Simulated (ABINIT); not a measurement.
## Quasiparticle gap of MgO (P6_3/mmc) in ABINIT

How does a plane-wave GW calculation on MgO (P6_3/mmc) run from the first input to the gap?

Program: ABINIT 10.8.3. Level of theory: LDA and many-body steps on it, plane waves. Results are calculated unless marked as measured.

### Step 1. The structure

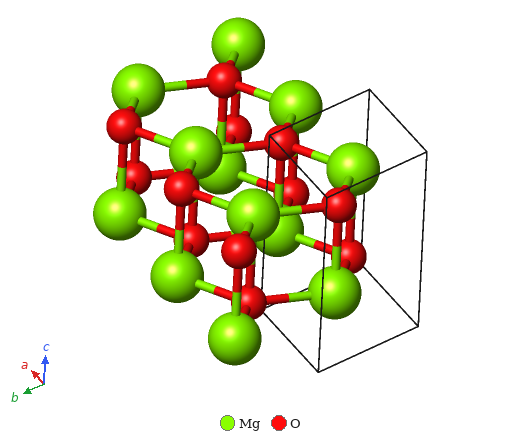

The starting structure, seen from a free direction (magnesium green, oxygen red). 3×2×1 cells are drawn.

As a file:

```cif
data_structure
_symmetry_space_group_name_H-M 'P 1'
_symmetry_Int_Tables_number 1
_cell_length_a 3.4864
_cell_length_b 3.4864
_cell_length_c 4.1780
_cell_angle_alpha 90.000
_cell_angle_beta 90.000
_cell_angle_gamma 120.000
_cell_volume 43.98
loop_
_atom_site_label
_atom_site_type_symbol
_atom_site_fract_x
_atom_site_fract_y
_atom_site_fract_z
_atom_site_occupancy
Mg1 Mg 0.66667 0.33333 0.75000 1
Mg2 Mg 0.33333 0.66667 0.25000 1
O3 O 0.66667 0.33333 0.25000 1
O4 O 0.33333 0.66667 0.75000 1
```

The cell and positions are those that the Materials Project relaxed with its own functionals (PBE, PBE+U or r2SCAN), kept fixed. This is not the form that MgO usually takes at ambient conditions.

### Step 2. Ground state

This step: ABINIT 10.8.3; DFT, LDA, plane waves, norm-conserving pseudopotentials.

The ground-state density comes first.

Input file run.abi:

```
acell 3*1.0 Angstrom
rprim 
  3.486377862706 0.000000000024 0.000000000000
  -1.743188931373 3.019291796283 0.000000000000
  0.000000000000 0.000000000000 4.178041220000
ntypat 2
znucl 12 8
natom 4
typat 1 1 2 2
xred 
  0.666666666667 0.333333333333 0.750000000000
  0.333333333333 0.666666666667 0.250000000000
  0.666666666667 0.333333333333 0.250000000000
  0.333333333333 0.666666666667 0.750000000000
pp_dirpath "pseudos"
pseudos "Mg.upf, O.upf"
ecut 38
ngkpt 6 6 6
nshiftk 1
shiftk 0 0 0
kptopt 1
chksymbreak 0
nband 22
occopt 1
tolvrs 1e-10
nstep 60
prtwf 0
optforces 0
optstress 0
indata_prefix "in"
outdata_prefix "out"
tmpdata_prefix "tmp"
```

Started as:

```
OMP_NUM_THREADS=1 mpirun -n 4 abinit run.abi > log
```

Numbers of over 12 decimals in the logs are rounded to 6 here.

The program printed:

```text
.Version 10.8.3 of ABINIT. v10.8.2 released Aug 2026.

 Symmetries : space group P6_3/m m c (#194); Bravais hP (primitive hexag.)
================================================================================
 Values of the parameters that define the memory need of the present run
     intxc =       0    ionmov =       0      iscf =       7    lmnmax =       5
     lnmax =       5     mgfft =      45  mpssoang =       3    mqgrid =    3001
     natom =       4  nloc_mem =       1    nspden =       1   nspinor =       1
    nsppol =       1      nsym =      24    n1xccc =    2501    ntypat =       2
    occopt =       1   xclevel =       1
-    mband =          22        mffmem =           1         mkmem =           7
       mpw =        3336          nfft =       72000          nkpt =          28
================================================================================
  Rough estimation (10% accuracy) of disk space for files :
================================================================================

--------------------------------------------------------------------------------
------------- Echo of variables that govern the present computation ------------
--------------------------------------------------------------------------------
 -outvars: echo values of preprocessed input variables --------
            acell      1.8897261259E+00  1.8897261259E+00  1.8897261259E+00 Bohr

      chksymbreak           0
             ecut      3.80000000E+01 Hartree
-          fftalg         312

              ixc       -1012
              kpt      0.00000000E+00  0.00000000E+00  0.00000000E+00
                       1.66666667E-01  0.00000000E+00  0.00000000E+00
                       3.33333333E-01  0.00000000E+00  0.00000000E+00
                       5.00000000E-01  0.00000000E+00  0.00000000E+00
                       1.66666667E-01  1.66666667E-01  0.00000000E+00
                       3.33333333E-01  1.66666667E-01  0.00000000E+00
                       3.33333333E-01  3.33333333E-01  0.00000000E+00
                       0.00000000E+00  0.00000000E+00  1.66666667E-01
                       1.66666667E-01  0.00000000E+00  1.66666667E-01
   [... 17 further rows ...]
                       3.33333333E-01  1.66666667E-01  5.00000000E-01
                       3.33333333E-01  3.33333333E-01  5.00000000E-01
         kptrlatt        6    0    0      0    6    0      0    0    6
          kptrlen      3.95297960E+01
P           mkmem           7
            natom           4
            nband          22
            ngfft          40      40      45
             nkpt          28
            nstep          60
             nsym          24
           ntypat           2
              occ      2.000000  2.000000  2.000000  2.000000  2.000000  2.000000
                       2.000000  2.000000  2.000000  2.000000  2.000000  2.000000
                       2.000000  2.000000  2.000000  2.000000  0.000000  0.000000
                       0.000000  0.000000  0.000000  0.000000
        optforces           0
        optstress           0
            prtwf           0
            rprim      3.4863778627E+00  2.4000000000E-11  0.0000000000E+00
[...]
spgroup         194

           tolvrs      1.00000000E-10

             xred      6.6666666667E-01  3.3333333333E-01  7.5000000000E-01
[...]
znucl       12.00000    8.00000

================================================================================

 chkinp: Checking input parameters for consistency.

================================================================================
== DATASET  1 ==================================================================
-   mpi_nproc: 4, omp_nthreads: 1 (-1 if OMP is not activated)

--- !DatasetInfo
iteration_state: {dtset: 1, }
dimensions: {natom: 4, nkpt: 28, mband: 22, nsppol: 1, nspinor: 1, nspden: 1, mpw: 3336, }
cutoff_energies: {ecut:  38.0, pawecutdg:  -1.0, }
electrons: {nelect:   3.20000000E+01, charge:   0.00000000E+00, occopt:   1.00000000E+00, tsmear:   1.00000000E-02, }

 Real(R)+Recip(G) space primitive vectors, cartesian coordinates (Bohr,Bohr^-1):
 R(1)=  6.5882993  0.0000000  0.0000000  G(1)=  0.1517842  0.0876327  0.0000000
 R(2)= -3.2941497  5.7056346  0.0000000  G(2)=  0.0000000  0.1752653  0.0000000
 R(3)=  0.0000000  0.0000000  7.8953536  G(3)=  0.0000000  0.0000000  0.1266568
 Unit cell volume ucvol=  2.9678973E+02 bohr^3
 Angles (23,13,12)=  9.00000000E+01  9.00000000E+01  1.20000000E+02 degrees

 getcut: wavevector=  0.0000  0.0000  0.0000  ngfft=  40  40  45
         ecut(hartree)=     38.000   => boxcut(ratio)=   2.00828

--- Pseudopotential description ------------------------------------------------
- Mg Generated using ONCVPSP code by D. R. Hamann
- 12.00000  10.00000  180309                  znucl, zion, pspdat
12 -1012 1 -1 1510                            pspcod,pspxc,lmax,lloc,mmax
     nproj     2     2     0
  pspatm : epsatm=    9.23542517
         --- l  ekb(1:nproj) -->
[...]
pspatm: atomic psp has been read  and splines computed

- O Generated using ONCVPSP code by D. R. Hamann
-  8.00000   6.00000  201201                  znucl, zion, pspdat
12 -1012 2 -1 926                             pspcod,pspxc,lmax,lloc,mmax
     nproj     2     2     1
  pspatm : epsatm=    6.27558587
         --- l  ekb(1:nproj) -->
[...]
2   -1.033686
 pspatm: atomic psp has been read  and splines computed

   9.92704707E+02                                ecore*ucvol(ha*bohr**3)
--------------------------------------------------------------------------------

_setup2: Arith. and geom. avg. npw (full set) are    3321.384    3321.368

================================================================================

--- !BeginCycle
iteration_state: {dtset: 1, }
solver: {iscf: 7, nstep: 60, nline: 4, wfoptalg: 0, }
tolerances: {tolvrs: 1.00E-10, }

     iter   Etot(hartree)      deltaE(h)  residm     vres2
 ETOT  1  -151.49857675018    -1.515E+02 1.060E-01 9.478E+02
 ETOT  2  -151.50180768647    -3.231E-03 5.146E-02 9.898E+02
 ETOT  3  -151.81747876743    -3.157E-01 7.998E-03 1.834E+01
 ETOT  4  -151.82233283943    -4.854E-03 1.937E-03 6.119E-01
 ETOT  5  -151.82248406095    -1.512E-04 2.316E-03 4.100E-02
 ETOT  6  -151.82249328534    -9.224E-06 6.542E-04 8.436E-04
 ETOT  7  -151.82249351366    -2.283E-07 3.566E-04 1.675E-05
 ETOT  8  -151.82249351790    -4.244E-09 2.126E-04 2.890E-08
 ETOT  9  -151.82249351793    -2.015E-11 7.849E-05 1.991E-10
 ETOT 10  -151.82249351792     3.752E-12 1.423E-04 1.047E-12

 At SCF step   10       vres2   =  1.05E-12 < tolvrs=  1.00E-10 =>converged.

--- !ResultsGS
iteration_state: {dtset: 1, }
comment   : Summary of ground state results
lattice_vectors:
- [  6.5882993,   0.0000000,   0.0000000, ]
- [ -3.2941497,   5.7056346,   0.0000000, ]
- [  0.0000000,   0.0000000,   7.8953536, ]
lattice_lengths: [   6.58830,    6.58830,    7.89535, ]
lattice_angles: [ 90.000,  90.000, 120.000, ] # degrees, (23, 13, 12)
lattice_volume:   2.9678973E+02
convergence: {deltae:  3.752E-12, res2:  1.047E-12, residm:  1.423E-04, diffor:  0.000E+00, }
etotal    :  -1.51822494E+02
entropy   :   0.00000000E+00
fermie    :   1.07305311E-01
cartesian_stress_tensor: null
pressure_GPa: null
xred      :
- [  6.6667E-01,   3.3333E-01,   7.5000E-01, Mg]
- [  3.3333E-01,   6.6667E-01,   2.5000E-01, Mg]
- [  6.6667E-01,   3.3333E-01,   2.5000E-01,  O]
- [  3.3333E-01,   6.6667E-01,   7.5000E-01,  O]
cartesian_forces: null
force_length_stats: {min: null, max: null, mean: null, }

 Integrated electronic density in atomic spheres:
 ------------------------------------------------
 Atom  Sphere_radius  Integrated_density
[...]
4        2.00000          6.27526816
================================================================================

 ----iterations are completed or convergence reached----

 Mean square residual over all n,k,spin=   40.189E-08; max=  14.226E-05
 reduced coordinates (array xred) for    4 atoms
       0.666666666667      0.333333333333      0.750000000000
       0.333333333333      0.666666666667      0.250000000000
       0.666666666667      0.333333333333      0.250000000000
       0.333333333333      0.666666666667      0.750000000000
 rms dE/dt=  0.0000E+00; max dE/dt=  0.0000E+00; dE/dt below (all hartree)
    1       0.000000000000      0.000000000000      0.000000000000
    2       0.000000000000      0.000000000000      0.000000000000
    3       0.000000000000      0.000000000000      0.000000000000
    4       0.000000000000      0.000000000000      0.000000000000

 cartesian coordinates (angstrom) at end:
    1      1.743189     1.006431     3.133531
    2     -1.333e-11     2.012861     1.044510
    3      1.743189     1.006431     1.044510
    4     -1.333e-11     2.012861     3.133531
 length scales=  1.889726125908  1.889726125908  1.889726125908 bohr
              =  1.000000000000  1.000000000000  1.000000000000 angstroms
 prteigrs : about to open file out_EIG
 Fermi (or HOMO) energy (hartree) =   0.10731   Average Vxc (hartree)=  -0.40101
 Eigenvalues (hartree) for nkpt=  28  k points:
 kpt#   1, nband= 22, wtk=  0.00463, kpt=  0.0000  0.0000  0.0000 (reduced coord)
  -2.51969   -2.51919   -1.32457   -1.32385   -1.32385   -1.32282   -1.32282   -1.32170
  -0.50254   -0.44847   -0.02726    0.04350    0.04350    0.07801    0.07801    0.10731
   0.23102    0.44784    0.55092    0.55979    0.55979    0.67389
 prteigrs : prtvol=0 or 1, do not print more k-points.

--- !EnergyTerms
iteration_state     : {dtset: 1, }
comment             : Components of total free energy in Hartree
kinetic             :  9.02558112140112E+01
hartree             :  4.82316956968538E+01
xc                  : -2.38486793522920E+01
Ewald energy        : -8.55100303193723E+01
psp_core            :  3.34480817719619E+00
local_psp           : -1.42448212667399E+02
non_local_psp       : -4.18478862669187E+01
total_energy        : -1.51822493517921E+02
total_energy_eV     : -4.13130051194410E+03
band_energy         : -2.74012727464358E+01

== END DATASET(S) ==============================================================
================================================================================

 -outvars: echo values of variables after computation  --------
           etotal     -1.5182249352E+02
            nband          22
             nkpt          28
          spgroup         194
 [... the other variables as echoed above ...]

 Calculation completed.
```

Wall time 19 s (4 MPI ranks of Arm Neoverse V1, shared host); peak memory 0.31 GiB.

This step gave:

| Property | Result |
| --- | --- |
| total energy | -4131.3005 eV |
| gap | 3.366 eV |
| k of the valence top | 0, 0, 0 |
| k of the conduction bottom | 0, 0, 0 |
| least direct gap | 3.366 eV |

The gap is direct, at Γ.

(Continued in part 2 of 3.)

[Paths, hosts, dates, memory and timing lines, banners, echoed tables and standing remarks are left out of the program output.]

[Logs are printed without paths, hosts, clocks, repeated set-up lines and the standing remarks that a program may print on its own settings, such as how far it seeks lower states.]

[Runs of the session that timed out or met a known fault of the program may be left out.]

[Hosts, paths, dates, database ids (printed as entryN), source tags and the programs' standing remarks are cut or masked in the printed files.]

[G0W0 gaps are taken among the corrected bands and points alone; a level outside them can change the order at an edge.]

[Where the unnamed code stands beside ABINIT at settings called matched, ABINIT's density can come from a denser mesh and the files from another edition; pairs whose starting gaps differed by over 0.03 eV were left out, so agreement reads better than it is.]
